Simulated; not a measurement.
# Charge state 0 of Te_H in AlH3 (R-3c)

How does the lattice of AlH3 (R-3c) respond to Te_H at charge 0, and which states lie at the filling edge? The model is a cell of 64 host atoms with 1 H taken out and 1 Te put in.

Main program and level: unnamed code; plane-wave PAW DFT, r2SCAN; relaxation and single points of a defect supercell.

## Step 1: Starting point

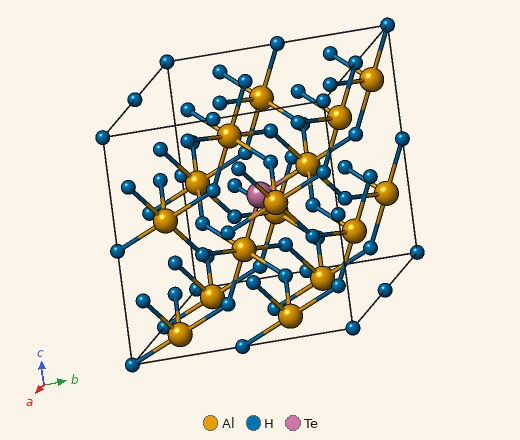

The starting structure, seen slightly off an axis (aluminium orange, hydrogen blue, tellurium pink). Bonds to atoms that aren't drawn are left out. Some periodic images of atoms are drawn too.

The cell holds 64 atoms: 16 Al, 47 H and 1 Te. Cell: a = 9.361 Å, b = 9.361 Å, c = 9.361 Å, α = 56.5°, β = 56.5°, γ = 56.5°. It derives from AlH3 (space group R-3c). Nearest the centre at fractional (0.375, 0.561, 0.689): Te28 at 0.00 Å, Al25 at 1.71 Å, Al58 at 1.71 Å, H13 at 2.41 Å, H29 at 2.41 Å, H23 at 2.41 Å, H31 at 2.41 Å, H32 at 2.42 Å.

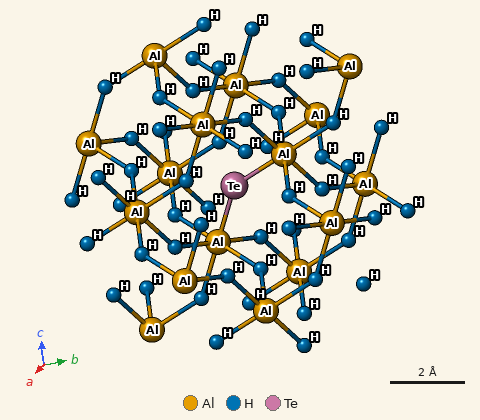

The atoms within 5 Å of the centre. Bonds to atoms that aren't drawn are left out.

Known beforehand: the electronic dielectric constant, (5.03, 5.03, 5.22), and the static one, (11.55, 11.55, 14.49), computed on the host (DFPT, PBEsol, on the LDA cell), and a cell off the functional's own equilibrium shifts the ionic part.

The cell's shortest repeat is 8.9 Å.

The run is spin-polarised, with the moment locked to 1 μB.

## Step 2: Geometry, r2SCAN

Each atom starts 0.05 Å or so off its site in a random direction: a symmetric start keeps its symmetry, and would miss off-centre moves and Jahn–Teller distortions. Forces are taken at the zone centre alone. The electron count is odd, so at least one spin is unpaired; this run locks the moment at 1 μB.

The input, q0_M1.relax_smeared/input.yaml:

```yaml
crystal:
  lattice:
    - [4.43078852, 2.55811698, 7.83939977]
    - [-4.43078852, 2.55811698, 7.83939977]
    - [0.0, -5.11623385, 7.8393998]
  atoms:
    - { symbol: Al, position: [0.25, 0.25, 0.25] }
    - { symbol: Al, position: [0.0, 0.0, 0.0] }
    - { symbol: H, position: [0.18873475, 0.375, 0.06126525] }
    - { symbol: H, position: [0.375, 0.06126525, 0.18873475] }
    - { symbol: H, position: [0.43873475, 0.31126525, 0.125] }
    - { symbol: H, position: [0.125, 0.43873475, 0.31126525] }
    - { symbol: H, position: [0.31126525, 0.125, 0.43873475] }
    - { symbol: H, position: [0.06126525, 0.18873475, 0.375] }
    - { symbol: Al, position: [0.25, 0.25, 0.75] }
    - { symbol: Al, position: [0.0, 0.0, 0.5] }
    - { symbol: H, position: [0.18873475, 0.375, 0.56126525] }
    - { symbol: H, position: [0.375, 0.06126525, 0.68873475] }
    - { symbol: H, position: [0.43873475, 0.31126525, 0.625] }
    - { symbol: H, position: [0.125, 0.43873475, 0.81126525] }
    - { symbol: H, position: [0.31126525, 0.125, 0.93873475] }
    - { symbol: H, position: [0.06126525, 0.18873475, 0.875] }
    - { symbol: Al, position: [0.25, 0.75, 0.25] }
    - { symbol: Al, position: [0.0, 0.5, 0.0] }
    - { symbol: H, position: [0.18873475, 0.875, 0.06126525] }
    - { symbol: H, position: [0.375, 0.56126525, 0.18873475] }
    - { symbol: H, position: [0.43873475, 0.81126525, 0.125] }
    - { symbol: H, position: [0.125, 0.93873475, 0.31126525] }
    - { symbol: H, position: [0.31126525, 0.625, 0.43873475] }
    - { symbol: H, position: [0.06126525, 0.68873475, 0.375] }
    - { symbol: Al, position: [0.25, 0.75, 0.75] }
    - { symbol: Al, position: [0.0, 0.5, 0.5] }
    - { symbol: H, position: [0.18873475, 0.875, 0.56126525] }
    - { symbol: Te, position: [0.375, 0.56126525, 0.68873475] }
    - { symbol: H, position: [0.43873475, 0.81126525, 0.625] }
    - { symbol: H, position: [0.125, 0.93873475, 0.81126525] }
    - { symbol: H, position: [0.31126525, 0.625, 0.93873475] }
    - { symbol: H, position: [0.06126525, 0.68873475, 0.875] }
    - { symbol: Al, position: [0.75, 0.25, 0.25] }
    - { symbol: Al, position: [0.5, 0.0, 0.0] }
    - { symbol: H, position: [0.68873475, 0.375, 0.06126525] }
    - { symbol: H, position: [0.875, 0.06126525, 0.18873475] }
    - { symbol: H, position: [0.93873475, 0.31126525, 0.125] }
    - { symbol: H, position: [0.625, 0.43873475, 0.31126525] }
    - { symbol: H, position: [0.81126525, 0.125, 0.43873475] }
    - { symbol: H, position: [0.56126525, 0.18873475, 0.375] }
    - { symbol: Al, position: [0.75, 0.25, 0.75] }
    - { symbol: Al, position: [0.5, 0.0, 0.5] }
    - { symbol: H, position: [0.68873475, 0.375, 0.56126525] }
    - { symbol: H, position: [0.875, 0.06126525, 0.68873475] }
    - { symbol: H, position: [0.93873475, 0.31126525, 0.625] }
    - { symbol: H, position: [0.625, 0.43873475, 0.81126525] }
    - { symbol: H, position: [0.81126525, 0.125, 0.93873475] }
    - { symbol: H, position: [0.56126525, 0.18873475, 0.875] }
    - { symbol: Al, position: [0.75, 0.75, 0.25] }
    - { symbol: Al, position: [0.5, 0.5, 0.0] }
    - { symbol: H, position: [0.68873475, 0.875, 0.06126525] }
    - { symbol: H, position: [0.875, 0.56126525, 0.18873475] }
    - { symbol: H, position: [0.93873475, 0.81126525, 0.125] }
    - { symbol: H, position: [0.625, 0.93873475, 0.31126525] }
    - { symbol: H, position: [0.81126525, 0.625, 0.43873475] }
    - { symbol: H, position: [0.56126525, 0.68873475, 0.375] }
    - { symbol: Al, position: [0.75, 0.75, 0.75] }
    - { symbol: Al, position: [0.5, 0.5, 0.5] }
    - { symbol: H, position: [0.68873475, 0.875, 0.56126525] }
    - { symbol: H, position: [0.875, 0.56126525, 0.68873475] }
    - { symbol: H, position: [0.93873475, 0.81126525, 0.625] }
    - { symbol: H, position: [0.625, 0.93873475, 0.81126525] }
    - { symbol: H, position: [0.81126525, 0.625, 0.93873475] }
    - { symbol: H, position: [0.56126525, 0.68873475, 0.875] }
  host:
    repeats: [2, 2, 2]
    atoms:
      - { symbol: Al, position: [0.5, 0.5, 0.5] }
      - { symbol: Al, position: [0.0, 0.0, 0.0] }
      # ... 6 more atoms of the perfect host
basis:
  ecutwfc: 500
  xc_grid: 2
hamiltonian:
  xc: r2scan
  pseudopotentials: { kind: paw, paw: { folder: soft_1 } }
kpoints:
  mp_grid: { grid: [1, 1, 1] }
magnetization:
  spin_polarized: true
  initial_magnetization: 1
  spin_locking: { lock_magnetization: hard }
scf:
  occupations: { method: fermi_dirac, width: 0.01 }
  max_iter: 80
output:
  forces: true
  charged_corrections:
    epsilon: [5.03, 5.03, 5.22]
    static_epsilon: [11.55, 11.55, 14.49]
    defect_position: [0.375, 0.561265, 0.688735]
relax:
  f_tol: 0.01
  max_steps: 80
  random_displacement: { amplitude: 0.05, seed: 8025 }
checkpoint:
  write: "../q0_M1.relax_smeared.run"
  compress: false
  write_wavefunctions: true
  write_every: 100000
```

On the command line:

```console
dft run input.yaml --threads 4 --pin off --max-ram 7536MiB --backend cpu --events-out ev --progress --plain --runs-dir out
```

Numbers of over 12 decimals in the logs are rounded to 6 here.

The log of the run:

```text
[... repeated set-up lines and file paths are left out, and long positions are rounded to six places ...]
Warning: This run holds its total moment fixed (magnetization.spin_locking.lock_magnetization: hard) and mixes its density by anderson or broyden (scf.mixing.algorithm, typed or taken by auto). [...]
Engine: dft, aarch64-unknown-linux-gnu
Pseudopotentials: kind: paw
Pseudopotential: Al, paw, valence charge 3, recommended cutoff 500 eV (meta_gga), soft_1/Al.paw
Pseudopotential: H, paw, valence charge 1, recommended cutoff 500 eV (meta_gga), soft_1/H.paw
Pseudopotential: Te, paw, valence charge 16, recommended cutoff 500 eV (meta_gga), soft_1/Te.paw
Functional definition: r2SCAN
  parameter k0 = 0.174
  parameter k1 = 0.065
  parameter a1 = 4.9479
  exchange = r2scan_x(k0 = k0, k1 = k1, a1 = a1)
  correlation = r2scan_c
Crystal: 64 atoms, lattice volume = 533.133 Å³
Basis set: ecut = 500 eV, 13517 PW (Γ), exchange–correlation on 144×144×144 points (8 copies of the dense FFT grid, shifted against one another)
Bands: 120, of which v1, the nominal top of the filled ones, is band 56 counted from 1 (55 counted from 0)
Symmetry: 1 space group operations
k-points: 1
Non-local potential: Al, projectors of the file, l = 0: 2, l = 1: 2, l = 2: 1
Non-local potential: H, projectors of the file, l = 0: 2, l = 1: 1
Non-local potential: Te, projectors of the file, l = 0: 2, l = 1: 2, l = 2: 2, l = 3: 1
PAW form: soft (Blöchl's): semilocal exchange-correlation on the pseudo side does not see the compensation charge
PAW frozen core: Al, regenerated for the run's functional (the file was generated under x = pbe(κ = 0.804, μ = 0.219515), c = pbe(β = 0.066725))
PAW frozen core: Te, regenerated for the run's functional (the file was generated under x = pbe(κ = 0.804, μ = 0.219515), c = pbe(β = 0.066725))
PAW one-centre angular grid: Al, 302 points (default); XC on 160 Gauss nodes
PAW one-centre angular grid: H, 302 points (default); XC on 160 Gauss nodes
PAW one-centre angular grid: Te, 590 points (default); XC on 160 Gauss nodes
Initial density: superposition of atomic densities (chi_scale 0.1, normalization cell, long waves kept (reshape's long-wave potential 0.09 eV rms))
Starting moments: Σ|m| = 1 μB on 64 of 64 sites
Initial wavefunctions: pseudopotential atomic-orbital guess
Functional: x = r2scan, c = r2scan; τ floored in thin density (d = 2e-4 eV/Å³)
SCF iter   1: F=—  HF=-16373.930321 eV  |F-HF|=—  |Δ(HF+E_count)|=         —  Δρ=4.71e-2 (↑4.61e-2 ↓4.71e-2)  dr2=3.68e1  dr2_τ=1.16e-1  dr2_m=4.95e-2  M=1.000 μB ∫|m|=1.027 μB  β_m=1.20  ethr=3.10e-3  ⟨swp⟩=7.0  Hψ=1334  notcnv=0  defer=98
preconditioner: auto → Resta (q_TF=auto, 2.100 Å⁻¹)  ε∞=2.6  [insulator: Δε(μ)=0.373 eV  Ē_g=12.668 eV  σ=0.010 eV  W_gap=1.00  n_scr=70 (ndim 8)  ℏωp=16.2 eV  f_vac=0.000  D(μ)=0.00/eV (n_scr^D=0)  ε∞_Penn≈2.6]
spin=Collinear: Resta preconditioning applied to the charge; magnetization (m = ρ↑ − ρ↓) channel mixes plain (no charge-response kernel on spin).
SCF iter   2: F=—  HF=-16371.309287 eV  |F-HF|=—  |Δ(HF+E_count)|=    2.62e0  Δρ=3.33e-2 (↑3.33e-2 ↓3.30e-2)  dr2=1.84e1  dr2_τ=8.92e-2  dr2_m=1.24e-3  M=1.000 μB ∫|m|=1.162 μB  β_m=1.20  ethr=3.10e-3  ⟨swp⟩=2.5  Hψ=393  notcnv=0  defer=118  κ⁻¹=1.0e0(r=1)
SCF iter   3: F=—  HF=-16369.112589 eV  |F-HF|=—  |Δ(HF+E_count)|=    2.20e0  Δρ=5.32e-3 (↑5.30e-3 ↓5.32e-3)  dr2=8.01e-1  dr2_τ=3.07e-3  dr2_m=3.60e-3  M=1.000 μB ∫|m|=1.285 μB  β_m=1.20  ethr=3.10e-3  ⟨swp⟩=2.5  Hψ=322  notcnv=0  defer=118  κ⁻¹=1.0e-2(r=2)
SCF iter   4: F=—  HF=-16369.149982 eV  |F-HF|=—  |Δ(HF+E_count)|=   3.74e-2  Δρ=2.76e-3 (↑2.76e-3 ↓2.71e-3)  dr2=1.52e-1  dr2_τ=1.38e-3  dr2_m=1.03e-3  M=1.000 μB ∫|m|=1.194 μB  β_m=1.20  ethr=7.22e-4  ⟨swp⟩=2.0  Hψ=388  notcnv=0  defer=118  κ⁻¹=3.9e-3(r=3)
SCF iter   5: F=—  HF=-16369.187881 eV  |F-HF|=—  |Δ(HF+E_count)|=   3.79e-2  Δρ=1.35e-3 (↑1.35e-3 ↓1.35e-3)  dr2=1.87e-2  dr2_τ=4.69e-4  dr2_m=2.79e-4  M=1.000 μB ∫|m|=1.190 μB  β_m=1.20  ethr=1.37e-4  ⟨swp⟩=2.5  Hψ=236  notcnv=0  defer=118  κ⁻¹=4.7e-4(r=4)
SCF iter   6: F=—  HF=-16369.195835 eV  |F-HF|=—  |Δ(HF+E_count)|=   7.95e-3  Δρ=7.69e-4 (↑7.55e-4 ↓7.69e-4)  dr2=5.79e-3  dr2_τ=1.57e-4  dr2_m=6.85e-5  M=1.000 μB ∫|m|=1.202 μB  β_m=1.20  ethr=1.69e-5  ⟨swp⟩=3.0  Hψ=236  notcnv=0  defer=118  κ⁻¹=1.7e-4(r=5)
SCF iter   7: F=—  HF=-16369.200419 eV  |F-HF|=—  |Δ(HF+E_count)|=   4.58e-3  Δρ=1.62e-4 (↑1.62e-4 ↓1.61e-4)  dr2=5.07e-4  dr2_τ=4.41e-6  dr2_m=1.94e-5  M=1.000 μB ∫|m|=1.198 μB  β_m=1.20  ethr=5.21e-6  ⟨swp⟩=2.0  Hψ=236  notcnv=0  defer=118  κ⁻¹=2.0e-5(r=6)
SCF iter   8: F=—  HF=-16369.200777 eV  |F-HF|=—  |Δ(HF+E_count)|=   3.58e-4  Δρ=7.72e-5 (↑7.69e-5 ↓7.72e-5)  dr2=1.45e-4  dr2_τ=7.09e-7  dr2_m=7.94e-7  M=1.000 μB ∫|m|=1.194 μB  β_m=1.20  ethr=4.57e-7  ⟨swp⟩=2.0  Hψ=232  notcnv=0  defer=118  κ⁻¹=3.8e-6(r=7)
SCF iter   9: F=—  HF=-16369.200816 eV  |F-HF|=—  |Δ(HF+E_count)|=   3.87e-5  Δρ=3.14e-5 (↑3.05e-5 ↓3.14e-5)  dr2=1.74e-5  dr2_τ=1.44e-7  dr2_m=5.94e-7  M=1.000 μB ∫|m|=1.195 μB  β_m=1.20  ethr=1.30e-7  ⟨swp⟩=2.0  Hψ=233  notcnv=0  defer=118  κ⁻¹=5.7e-7(r=8)
[...]
relax step   6: F+E_penalty+E_count = -16390.18658434 eV  Δ(F+E_penalty+E_count) = -7.324e-2 eV  max|allowed force component| = 4.572e-1 eV/Å  Δτ_max = 0.2000 Å  (8 SCF iters, dr2 threshold 6.39e-5 eV, accepted)
relax step   7: F+E_penalty+E_count = -16390.25930888 eV  Δ(F+E_penalty+E_count) = -7.272e-2 eV  max|allowed force component| = 2.197e-1 eV/Å  Δτ_max = 0.0864 Å  (7 SCF iters, dr2 threshold 4.54e-5 eV, accepted)
relax step   8: F+E_penalty+E_count = -16390.26564781 eV  Δ(F+E_penalty+E_count) = -6.339e-3 eV  max|allowed force component| = 9.717e-2 eV/Å  Δτ_max = 0.0388 Å  (7 SCF iters, dr2 threshold 1.11e-5 eV, accepted)
relax step   9: F+E_penalty+E_count = -16390.26970042 eV  Δ(F+E_penalty+E_count) = -4.053e-3 eV  max|allowed force component| = 1.971e-2 eV/Å  Δτ_max = 0.0223 Å  (8 SCF iters, dr2 threshold 1.85e-6 eV, accepted)
[...]
relax step  10: F+E_penalty+E_count = -16390.27002485 eV  Δ(F+E_penalty+E_count) = -3.244e-4 eV  max|allowed force component| = 5.049e-3 eV/Å  Δτ_max = 0.0066 Å  (8 SCF iters, accepted)
NSCF: frozen V_eff on 1 k-points
the band table was solved once a step of the walk had ended and its energy, with any forces and stress, was formed, with the checks that follow a solve (1586 applications of the Hamiltonian). They found nothing against the state; [...]
iter 1 solved again at ethr=2.91e-12 eV; its pass at ethr=3.10e-3 eV (dr2=3.23e-9 eV) is discarded
SCF iter   1: F=—  HF=-16390.270025 eV  |F-HF|=—  |Δ(HF+E_count)|=         —  Δρ=5.14e-7 (↑5.14e-7 ↓5.03e-7)  dr2=3.22e-9  dr2_τ=3.05e-11  dr2_m=4.94e-11  M=1.000 μB ∫|m|=1.231 μB  β_m=1.20  ethr=2.91e-12  ⟨swp⟩=1.0  Hψ=666  notcnv=0
SCF iter   2: F=-16390.270025 eV  HF=-16390.270025 eV  |F-HF|=1.92e-9  |Δ(HF+E_count)|=   1.72e-9  Δρ=3.70e-7 (↑3.70e-7 ↓3.69e-7)  dr2=1.68e-9  dr2_τ=1.60e-11  dr2_m=3.73e-12  M=1.000 μB ∫|m|=1.231 μB  ethr=2.90e-12  ⟨swp⟩=3.0  Hψ=361  notcnv=0
SCF 11 converged in 2 iterations: F = -16390.270025 eV  dr2 = 1.68e-9
NSCF: frozen V_eff on 1 k-points
the band table was solved once a step of the walk had ended and its energy, with any forces and stress, was formed, with the checks that follow a solve (976 applications of the Hamiltonian). They found nothing against the state; [...]
SCF converged after 2 iterations
Stability not checked: this state was not tested for a lower state beside it, because the mixer in use, unlike msr1, does not test its closes by its own steps (another_mixer; see scf.mixing.algorithm and scf.lower_state_search)
Magnetization: 1.0000 μB (56.0000 up, 55.0000 down)
Absolute magnetization: 1.2266 μB (∫|ρ↑−ρ↓|, with the PAW one-centre terms)
Spin contamination: 0.0071 ħ² per cell (⟨S²⟩ above its minimum at these occupations)
Per-site moments (μB) at R_I (Å): [(0.00262859, 0.694751), (0.0019711, 0.691442), (0.00163732, 0.691693), [... 61 left out ...]
Free energy (F): -16390.270025 eV
Harris-Foulkes:  -16390.270025 eV  (|F-HF|=1.92e-9)
Internal energy: -16390.270025 eV  (E = F + TS)
E sigma→0 (E₀):  -16390.270025 eV
Fermi energy:    3.894512 (↑ 4.140766, ↓ 3.524886) eV
--- Per-component energies (eV) ---
  E_band       = -498.448479
  E_kinetic    = 1236.769913
  E_local      = -3171.185819  (includes V_loc(G=0)·N_el)
  E_nonlocal   = 234.411585
  E_hartree    = 1438.859501
  E_xc         = -1119.030127
  E_vxc        = -1226.647109  (∫ρ·V_xc dr)
  E_paw        = -12323.908618  (= ΣΔE_a)
  E_vpaw       = -501.756986  (= ΣTr[D̂ρ^β])
  E_aug_tail   = -0.004013  (compensation charges beyond the density's cutoff)
  E_vtau       = 52.244944  (kinetic-family band-sum trace: ∫τ·v_τ [+ j·A + Jᵃ·Aᵃ] dr)
  E_ewald      = -2685.505592
  E_core_change = -0.676856  (= ΣΔE_core)
  E_smearing   = -0.000000  (= −TS)
  E_closure    = -0.000000  (closes the sum)
  Σ components = -16390.270025   (vs F -16390.270025, Δ=0.00e0)
--- Forces (eV/Å), atoms counted from 1 ---
  atom   1  Al    -0.00148754     0.00022206     0.00033671
  atom   2  Al     0.00231600    -0.00032135    -0.00345337
  [... 10 atoms left out ...]
  atom  13  H      0.00134283    -0.00407830     0.00158861
  [... 9 atoms left out ...]
  atom  23  H     -0.00014152     0.00011510     0.00012790
  [... 1 atom left out ...]
  atom  25  Al     0.00190919    -0.00196670     0.00223275
  [... 1 atom left out ...]
  atom  27  H      0.00084165    -0.00148362     0.00224705
  atom  28  Te    -0.00313944    -0.00044942    -0.00315415
  atom  29  H     -0.00197704    -0.00143786    -0.00275476
  [... 1 atom left out ...]
  atom  31  H     -0.00021833     0.00097315    -0.00356333
  atom  32  H     -0.00074376     0.00107929     0.00090073
  [... 10 atoms left out ...]
  atom  43  H      0.00117572     0.00150759    -0.00181057
  [... 14 atoms left out ...]
  atom  58  Al    -0.00461386    -0.00395577     0.00180250
  [... 6 atoms left out ...]
  max |Σ_I F_I| component: 4.61e-5 eV/Å
--- Band table (eV) ---
  k-point 0 ↑: bands = ["-33.7728", "-33.7387", "-33.6693", "-33.5395", [... 112 left out ...] "13.8025", "13.9221", "14.0412", "14.1854"]
  k-point 0 ↓: bands = ["-33.6567", "-33.6306", "-33.5654", "-33.5211", [... 112 left out ...] "13.8528", "13.9717", "14.1132", "14.2611"]
--- Relaxed structure (10 steps of the walk, 10 accepted, 0 SCFs on fresh bases) ---
  F+E_penalty+E_count = -16390.27002485 eV   max|allowed force component| = 5.049e-3 eV/Å
  atoms:
    - { symbol: Al, position: [0.241266, 0.253630, 0.255104] }
    - { symbol: Al, position: [-0.007790, 0.007442, 0.011301] }
    [... 10 atoms left out ...]
    - { symbol: H, position: [0.454200, 0.290497, 0.580424] }
    [... 9 atoms left out ...]
    - { symbol: H, position: [0.319603, 0.619837, 0.429427] }
    [... 1 atom left out ...]
    - { symbol: Al, position: [0.216937, 0.794995, 0.764036] }
    [... 1 atom left out ...]
    - { symbol: H, position: [0.184826, 0.877743, 0.565684] }
    - { symbol: Te, position: [0.374936, 0.478151, 0.771907] }
    - { symbol: H, position: [0.430092, 0.820675, 0.630308] }
    [... 1 atom left out ...]
    - { symbol: H, position: [0.295393, 0.669464, 0.959786] }
    - { symbol: H, position: [0.018743, 0.717002, 0.899506] }
    [... 10 atoms left out ...]
    - { symbol: H, position: [0.730909, 0.350513, 0.533117] }
    [... 14 atoms left out ...]
    - { symbol: Al, position: [0.532746, 0.485923, 0.455101] }
    [... 6 atoms left out ...]
```

The job ended after 95 s (4 threads of Arm Neoverse V2, shared host; peak memory 1.1 GiB; 6.1 min of CPU time).

The steps of the relaxation:

```tsv
step	energy less that of the first step (eV)	largest force component (eV/Å)
1	0.0000	32.7633
2	-13.1154	12.9004
3	-17.9418	4.9132
4	-20.3080	1.6321
5	-20.9125	0.7608
6	-20.9858	0.4572
7	-21.0585	0.2197
8	-21.0648	0.0972
9	-21.0689	0.0197
10	-21.0692	0.0050
```

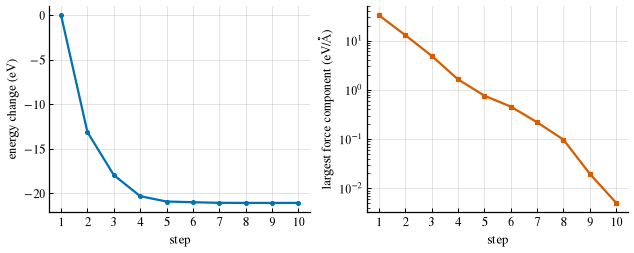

Energy and largest force along the relaxation.

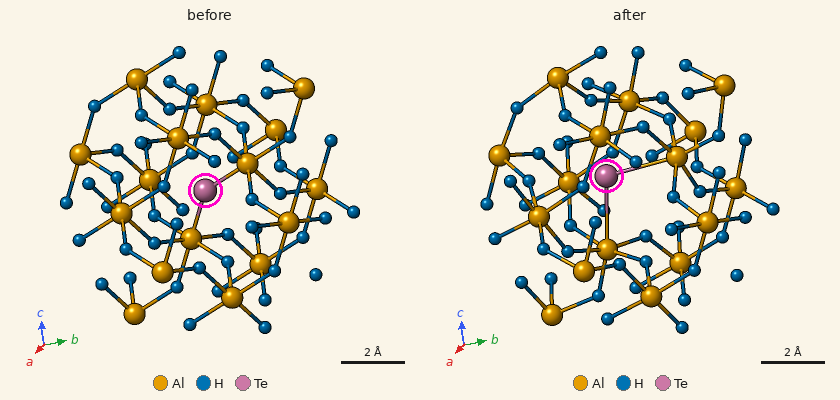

Before and after: the atoms that start within 5 Å of the centre. Te28, which moves most, is ringed if it is among them. Bonds to atoms that aren't drawn are left out.

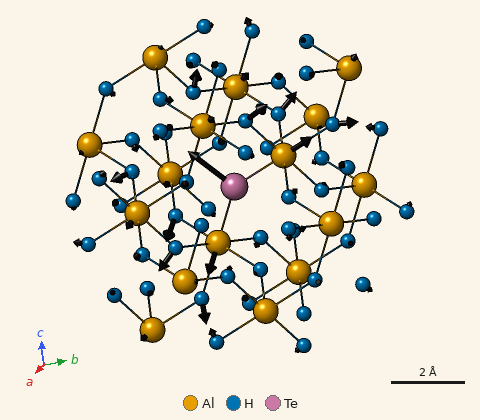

Displacements in the relaxation from the typed sites near the centre, exaggerated, the mean shift taken out; the longest in the cell stands for 0.74 Å. Bonds to atoms that aren't drawn are left out.

The atoms that moved most (Å, from the sites as typed, ahead of the random displacement, the mean shift of all atoms taken out):

```tsv
atom	dx	dy	dz	length
Te28	0.370	-0.640	0.001	0.739
H13	0.163	0.213	-0.390	0.473
H31	-0.265	-0.036	0.390	0.473
Al58	0.210	0.276	-0.205	0.402
Al25	-0.344	-0.043	0.204	0.402
H43	0.298	0.188	-0.081	0.361
H32	-0.311	-0.164	0.081	0.361
H30	-0.280	0.109	0.129	0.326
```

The largest force component ends at 0.0050 eV/Å, within the tolerance of 0.01 eV/Å. The energy fell by 21.07 eV, counted from the randomly displaced start.

Neighbours of Te28 at the end:

```tsv
atom	distance (Å)
Al25	2.455
Al58	2.455
H46	2.473
H14	2.474
H48	2.540
H3	2.540
H31	2.723
H13	2.724
```

[end of part 1 of 2]

[Logs are printed without paths, hosts, clocks, repeated set-up lines and the standing remarks that a program may print on its own settings, such as how far it seeks lower states.]

[Hosts, paths, dates, database ids (printed as entryN), source tags and the programs' standing remarks are cut or masked in the printed files.]

[A defect's name tells the site on which it was built; relaxed atoms can leave that site.]

[For some hosts the program warned that the k-mesh of the response run may be too coarse for force constants and the static dielectric constant; such warnings are not shown here.]
